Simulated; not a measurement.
# Photoemission and inverse photoemission of ScCl₃ bilayer

ScCl₃ bilayer, a = 6.384 Å in the plane. Calculated with the PBEsol functional (a plane-wave cutoff of 420 eV and 6 × 6 × 1 k-points). Each shell's density of states is weighted with its atomic cross section and its angular factor (unpolarised light, analyser at 90°) and broadened (Gaussian of 0.3 eV, Lorentzian of 0.2 eV growing by 0.08 eV per eV of depth). Atoms further below the surface count less. The inverse spectrum is the broadened density of empty states without matrix elements.

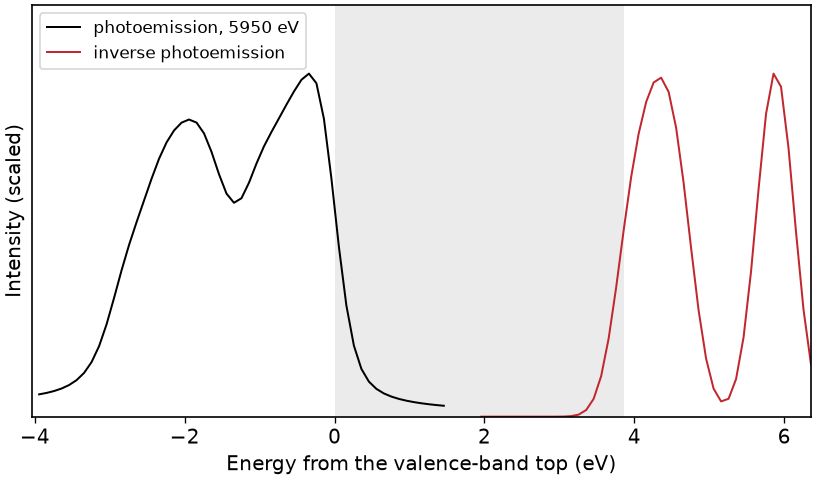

The levels leave a gap of 3.9 eV (shaded). Read at a tenth of each curve's maximum in the plot, the two spectra stand 3.1 eV apart: the photoemission edge reaches 0.5 eV into the gap, where the tails of deeper lines add a background and broadening carries the inverse edge 0.3 eV into the gap. By the density of states the highest filled states are almost purely Cl 3p (95 %); the lowest empty ones are mainly Sc 3d (87 %) with Cl 3p (10 %).

PBEsol as a rule gives too small a gap.

Measured cost: 20 s on 8 threads of AMD EPYC 7B13 (Zen 3), shared host (SCF, states at listed k-points and DOS, PBEsol, ScCl3, 16 atoms, k-mesh 6×6×1, cutoff 420 eV).
